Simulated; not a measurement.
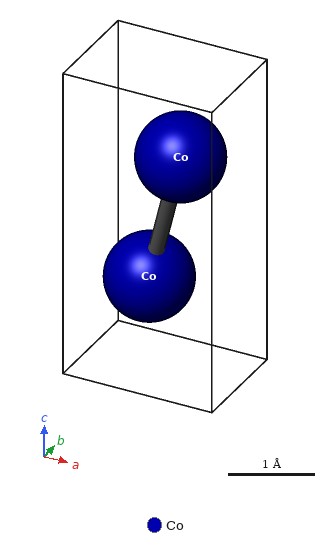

Figure 1. The structure (ball-and-stick view of the cell of the calculation, seen at an oblique angle). An atom can appear more than once, as a periodic image.

**Single-point calculation, with input and output: Co**

System: Co (2 atoms in the cell).
Method: DFT PBEsol, scalar-relativistic, plane waves, PAW, PAW set soft_1, spin-polarised.

The structure derives from an entry of the Crystallography Open Database. Figures and captions count atoms from 1; the log counts them from 0 in places.

## The input
```yaml
crystal:
  lattice:
    - [2.4801, 0.0, 0.0]
    - [-1.24005, 2.1478296039, 0.0]
    - [0.0, 0.0, 3.65]
  atoms:
    - { symbol: Co, position: [0.3333333333, 0.6666666667, 0.25], spin: 1.79 }
    - { symbol: Co, position: [0.6666666667, 0.3333333333, 0.75], spin: 1.79 }
basis:
  ecutwfc: 520.0
kpoints:
  mp_grid: { grid: [21, 21, 12] }
hamiltonian:
  xc: pbesol
  pseudopotentials: { kind: paw, paw: { folder: soft_1 } }
scf:
  occupations: { method: gaussian, width: 0.15 }
output:
  forces: true
  stress: true
  eigenvalues: true
  populations: true
  write_density: true
  write_potential: true
  elf: true
  volumetric_format: npy
magnetization:
  spin_polarized: true
```

Machine: 2 threads of Intel Xeon (Granite Rapids), 32 GiB of memory available, shared host.

Command:
```bash
dft run input.yaml --threads 2 --pin off --max-ram 4096MiB --backend cpu --events-out ev --progress --plain --runs-dir out
```

## Log
```
Warning: [file] the record states the generating functional pbe (its physics header spells it `PBE`), which answers neither for hamiltonian.xc's functional nor for the pbesol family's — results may be inconsistent (PPs are generated against a specific XC)
Engine: dft, x86_64-unknown-linux-gnu
Pseudopotentials: kind: paw
Pseudopotential: Co, paw, valence charge 17, recommended cutoff 420 eV (normal), [file]
Functional definition: PBEsol
  exchange = pbesol_x
  correlation = pbesol_c
Crystal: 2 atoms, lattice volume = 19.443 Å³
Basis set: ecut = 520 eV, 523 PW (Γ), exchange–correlation on 40×40×60 points (8 copies of the dense FFT grid, shifted against one another)
Bands: 23, of which v1, the nominal top of the filled ones, is band 17 counted from 1 (16 counted from 0)
Symmetry: 24 space group operations
Space group: P63/mmc (ITA 194), of the structure as read, at distance tolerance 2.7e-5 Å
Magnetic group: BNS 194.263 (UNI 1493), of the structure as read, at distance tolerance 2.7e-5 Å
k-points: 336 of 5292
Non-local potential: Co, projectors of the file, l = 0: 3, l = 1: 2, l = 2: 3, l = 3: 1
PAW form: soft (Blöchl's): semilocal exchange-correlation on the pseudo side does not see the compensation charge
PAW frozen core: Co, regenerated for the run's functional, and the local potential with it (the file was generated under x = pbe(κ = 0.804, μ = 0.2195149727645171), c = pbe(β = 0.06672455060314922))
PAW one-centre angular grid: Co, 590 points (default); XC on 64 Gauss nodes
Initial density: superposition of atomic densities (chi_scale 0.1, normalization cell)
Starting moments: Σ|m| = 3.58 μB on 2 of 2 sites
Initial wavefunctions: pseudopotential atomic-orbital guess
Functional: x = pbesol(κ = 0.804, μ = 0.12345679012345678), c = pbesol(β = 0.046)
SCF iter   1: F=—  HF=-10185.169394 eV  |F-HF|=—  |Δ(HF+E_count)|=         —  Δρ=1.10e-1 (↑1.10e-1 ↓5.66e-2)  dr2=3.05e0  dr2_m=2.79e-1  M=2.603 μB ∫|m|=2.699 μB  β_m=0.30  ethr=3.10e-3  ⟨swp⟩=5.2  Hψ=59362  notcnv=0
Mixer restart at iter 1: flushing history
preconditioner: auto → none  [metal: Δε(μ)=0.005 eV  Ē_g=9.855 eV  σ=0.150 eV  W_gap=0.02  n_scr=8 (ndim 8)  ℏωp=35.7 eV  f_vac=0.000  D(μ)=2.87/eV (n_scr^D=42)  sad-step TF]
SCF iter   2: F=—  HF=-10183.899851 eV  |F-HF|=—  |Δ(HF+E_count)|=    1.27e0  Δρ=2.72e-2 (↑1.87e-2 ↓2.72e-2)  dr2=1.30e-1  dr2_m=4.92e-2  M=2.985 μB ∫|m|=3.123 μB  β_m=0.31  ethr=3.10e-3  ⟨swp⟩=3.1  Hψ=32108  notcnv=0  defer=783
SCF iter   3: F=—  HF=-10184.505141 eV  |F-HF|=—  |Δ(HF+E_count)|=   6.05e-1  Δρ=3.31e-2 (↑3.31e-2 ↓1.15e-2)  dr2=7.19e-2  dr2_m=5.46e-2  M=3.041 μB ∫|m|=3.207 μB  β_m=0.52  ethr=3.83e-4  ⟨swp⟩=2.0  Hψ=20219  notcnv=0  defer=783
SCF iter   4: F=—  HF=-10185.493853 eV  |F-HF|=—  |Δ(HF+E_count)|=   9.89e-1  Δρ=2.34e-2 (↑2.34e-2 ↓9.13e-3)  dr2=1.09e-1  dr2_m=1.00e-2  M=2.994 μB ∫|m|=3.198 μB  β_m=0.76  ethr=2.11e-4  ⟨swp⟩=2.2  Hψ=26964  notcnv=0  defer=782
SCF iter   5: F=—  HF=-10185.800712 eV  |F-HF|=—  |Δ(HF+E_count)|=   3.07e-1  Δρ=4.98e-3 (↑4.98e-3 ↓2.14e-3)  dr2=5.51e-3  dr2_m=3.65e-4  M=2.934 μB ∫|m|=3.172 μB  β_m=0.69  ethr=2.11e-4  ⟨swp⟩=2.0  Hψ=25892  notcnv=0  defer=792
SCF iter   6: F=—  HF=-10185.798581 eV  |F-HF|=—  |Δ(HF+E_count)|=   2.13e-3  Δρ=1.46e-3 (↑1.46e-3 ↓3.38e-4)  dr2=2.07e-4  dr2_m=1.33e-4  M=2.925 μB ∫|m|=3.163 μB  β_m=0.84  ethr=1.62e-5  ⟨swp⟩=2.2  Hψ=29019  notcnv=0  defer=772
SCF iter   7: F=—  HF=-10185.800132 eV  |F-HF|=—  |Δ(HF+E_count)|=   1.55e-3  Δρ=9.58e-4 (↑9.58e-4 ↓9.83e-5)  dr2=1.31e-4  dr2_m=3.53e-5  M=2.923 μB ∫|m|=3.164 μB  β_m=0.92  ethr=6.07e-7  ⟨swp⟩=2.2  Hψ=22240  notcnv=0  defer=771
SCF iter   8: F=—  HF=-10185.800226 eV  |F-HF|=—  |Δ(HF+E_count)|=   9.44e-5  Δρ=1.59e-4 (↑9.91e-5 ↓1.59e-4)  dr2=4.84e-7  dr2_m=2.93e-6  M=2.921 μB ∫|m|=3.164 μB  β_m=0.84  ethr=3.85e-7  ⟨swp⟩=2.5  Hψ=24693  notcnv=0  defer=769
SCF iter   9: F=—  HF=-10185.800226 eV  |F-HF|=—  |Δ(HF+E_count)|=   5.29e-7  Δρ=9.93e-5 (↑2.58e-5 ↓9.93e-5)  dr2=7.18e-7  dr2_m=6.51e-7  M=2.922 μB ∫|m|=3.164 μB  β_m=0.92  ethr=1.42e-9  ⟨swp⟩=2.2  Hψ=20745  notcnv=0  defer=769
SCF iter  10: F=—  HF=-10185.800226 eV  |F-HF|=—  |Δ(HF+E_count)|=   3.30e-7  Δρ=1.41e-6 (↑6.80e-7 ↓1.41e-6)  dr2=1.19e-10  dr2_m=7.76e-11  M=2.922 μB ∫|m|=3.164 μB  β_m=0.92  ethr=1.42e-9  ⟨swp⟩=2.1  Hψ=21987  notcnv=0  defer=769
SCF iter  11: F=-10185.800226 eV  HF=-10185.800226 eV  |F-HF|=2.44e-10  |Δ(HF+E_count)|=   1.38e-9  Δρ=9.44e-7 (↑7.21e-7 ↓9.44e-7)  dr2=2.80e-10  dr2_m=5.79e-12  M=2.922 μB ∫|m|=3.164 μB  ethr=1.00e-12  ⟨swp⟩=7.5  Hψ=89148  notcnv=0
SCF 1 converged in 11 iterations: F = -10185.800226 eV  dr2 = 2.80e-10
  greatest PAW one-centre occupation: 1.002 electrons in one spin orbital (limit 2), on the Co atom at site 1 (counted from 0), in its partial waves of l = 1
```

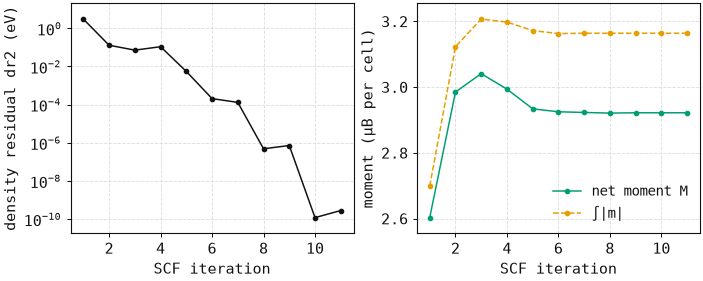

Figure 2. Convergence of the self-consistent field: density residual dr2 and magnetic moment against the SCF iteration. The residual comes down, with one marked jump up, by a factor of about 2.5, at step 11. The net moment goes from 2.6 to 2.9 μB per cell.

```
SCF converged after 11 iterations
Magnetization: 2.9218 μB (18.4609 up, 15.5391 down)
Absolute magnetization: 3.1685 μB (∫|ρ↑−ρ↓|, with the PAW one-centre terms)
Spin contamination: 0.0367 ħ² per cell (⟨S²⟩ above its minimum at these occupations)
Per-site moments (μB) at R_I (Å): [(1.5173556073072323, 0.956868743986995), (1.517355607307233, 0.956868743986995)]
Free energy (F): -10185.800226 eV
Harris-Foulkes:  -10185.800226 eV  (|F-HF|=2.44e-10)
Internal energy: -10185.779653 eV  (E = F + TS)
E sigma→0 (E₀):  -10185.789939 eV
Entropy (-TS):   -0.020573 eV (-10.286 meV/atom)
Fermi energy:    21.080196 eV
--- Per-component energies (eV) ---
  E_band       = -407.796080
  E_kinetic    = 589.351231
  E_local      = -4999.673131  (includes V_loc(G=0)·N_el)
  E_nonlocal   = 873.301128
  E_hartree    = 2237.881143
  E_xc         = -186.067022
  E_vxc        = -240.455848  (∫ρ·V_xc dr)
  E_paw        = -3077.177148  (= ΣΔE_a)
  E_vpaw       = -1106.079989  (= ΣTr[D̂ρ^β])
  E_aug_tail   = -0.000158  (compensation charges beyond the density's cutoff)
  E_ewald      = -5623.772535
  E_core_change = 0.376839  (= ΣΔE_core)
  E_smearing   = -0.020573  (= −TS)
  E_closure    = 0.000000  (closes the sum)
  Σ components = -10185.800226   (vs F -10185.800226, Δ=0.00e0)
--- Forces (eV/Å), atoms counted from 1 ---
  atom   1  Co     0.00000000    -0.00000000     0.00000000
  atom   2  Co    -0.00000000     0.00000000    -0.00000000
  max |Σ_I F_I| component: 2.31e-18 eV/Å
--- Stress (GPa, compression-positive) ---
        8.388736       0.000000      -0.000000
       -0.000000       8.388736      -0.000000
       -0.000000      -0.000000      43.633423
  P = ⅓ Tr σ = 20.1370 GPa (201.370 kbar)
--- Band table (eV; the first three rows and the last of 672) ---
  k-point 0 ↑: bands = ["-74.6529", "-74.5194", "-38.3157", "-37.9040", "-37.9040", "-37.7903", "-37.7903", "-37.7136", "11.3925", "15.3810", "18.3116", "18.3116", "18.8231", "18.8231", "18.8358", "18.8358", "18.8887", "20.5966", "20.5966", "22.1132", "29.9394", "42.4693", "45.4082"]
  k-point 1 ↑: bands = ["-74.6507", "-74.5217", "-38.3057", "-37.9021", "-37.9021", "-37.7923", "-37.7923", "-37.7241", "11.4801", "15.3863", "18.2368", "18.2368", "18.7925", "18.7925", "18.8578", "18.9392", "18.9392", "20.6042", "20.6042", "21.7428", "30.4515", "42.4466", "45.4860"]
  k-point 2 ↑: bands = ["-74.6440", "-74.5284", "-38.2764", "-37.8964", "-37.8964", "-37.7980", "-37.7980", "-37.7549", "11.7398", "15.3879", "18.1137", "18.1137", "18.6760", "18.6760", "18.7694", "19.1833", "19.1833", "20.6149", "20.6149", "20.8690", "31.7606", "42.3917", "45.7164"]
  k-point 335 ↓: bands = ["-72.6830", "-72.6830", "-36.4133", "-36.4133", "-36.2141", "-36.2141", "-35.9952", "-35.9952", "17.9190", "17.9190", "18.0592", "18.0592", "19.0541", "19.0541", "20.8708", "20.8708", "22.1638", "22.1638", "27.6139", "27.6139", "29.6703", "29.6703", "32.2407"]
--- Löwdin populations: 2 sites ---
  site symbol       q [e]    m [muB]
     0     Co     16.7903     1.5105
     1     Co     16.7903     1.5105
  spilling = 0.012337 (of n_electrons = 34.000000)
```

## File populations.tsv
```
# site	symbol	l	j	q_up	q_dn
# orbitals = lowdin
# n_electrons = 34.000000
# spilling = 0.012337
0	Co	0_3S	-	0.998548	0.998670
0	Co	0_4S	-	0.448769	0.487608
0	Co	1_3P	-	2.997964	2.997972
0	Co	2_3D	-	4.705123	3.155608
1	Co	0_3S	-	0.998548	0.998670
1	Co	0_4S	-	0.448769	0.487608
1	Co	1_3P	-	2.997964	2.997972
1	Co	2_3D	-	4.705123	3.155608
```

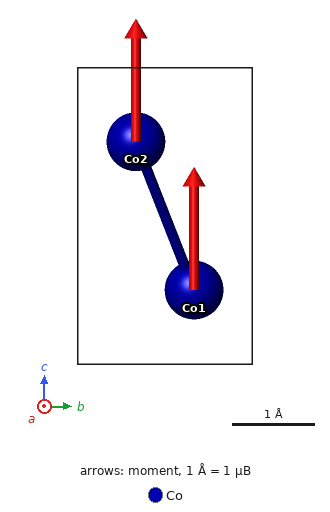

Figure 3. Magnetic moments of the sites as red arrows (ball-and-stick view of the cell of the calculation, along the a axis; atoms are numbered from 1 in the order of the input); small moments hardly show. The run is collinear, so the axis drawn is arbitrary. Site moments: Co1, Co2 (1.52 μB). They are counted near the atoms and needn't add up to the moment of the cell.

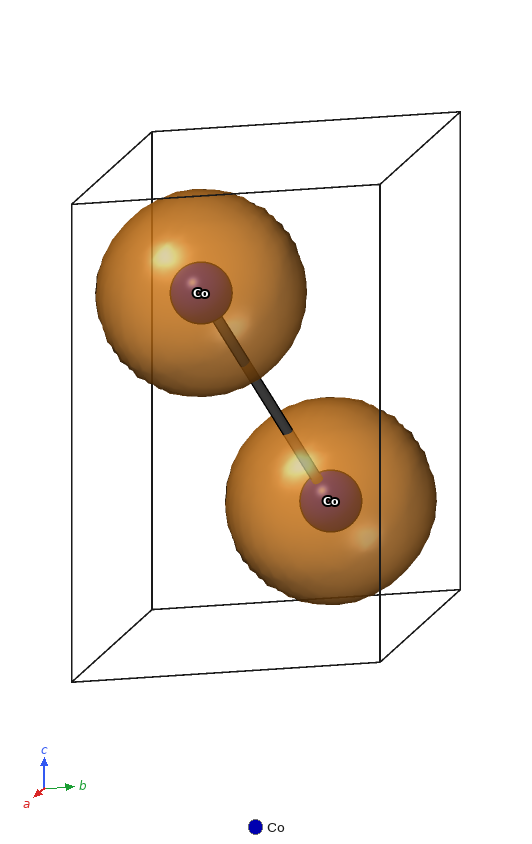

Figure 4. Isosurfaces of the magnetisation density (up minus down) at +0.1 (orange) and −0.1 e/Å³ (purple), seen slightly off an axis. Sticks mark near contacts. The outline is the cell set on symmetry axes. The cell of the calculation (2 atoms) carries 2.9 μB net. Only one sign reaches the isovalue. The fields are those of the smooth PAW valence density.

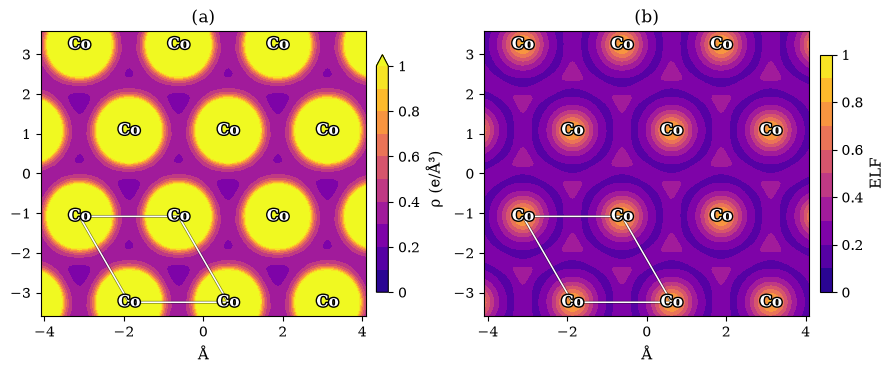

Figure 5. (a) valence electron density; (b) ELF on the (001) plane of the conventional cell. Atoms in the plane: Co. Co–Co (2.50 Å): ρ is about 0.35 e/Å³ halfway; the ELF is about 0.25 at the midpoint (no localised pair between them). Away from the nuclei the density in this plane falls to 0.27 e/Å³ at its lowest. The strong features right at Co lie inside the PAW spheres (semicore, d or f shells) and say nothing about bonding.

## Results in brief

```json
{"quantity": "outcome", "value": "converged"}
{"quantity": "space group (tolerance 0.01 Å)", "value": "P6₃/mmc (194)"}
{"quantity": "electrons treated", "value": "34"}
{"quantity": "free energy", "value": "−10185.8002 eV"}
{"quantity": "Fermi energy", "value": "21.080 eV"}
{"quantity": "gap on the k-point mesh", "value": "none (metallic)"}
{"quantity": "net moment of the cell", "value": "2.92 μB"}
{"quantity": "integrated absolute moment", "value": "3.17 μB"}
{"quantity": "pressure", "value": "20.14 GPa"}
{"quantity": "largest force (length of the vector)", "value": "under 0.001 eV/Å"}
{"quantity": "wall time", "value": "11 s (CPU time 20 s)"}
{"quantity": "peak memory", "value": "0.61 GiB"}
```

The electronic state found may not be the lowest one. The program warns: the PAW datasets were made with another functional.
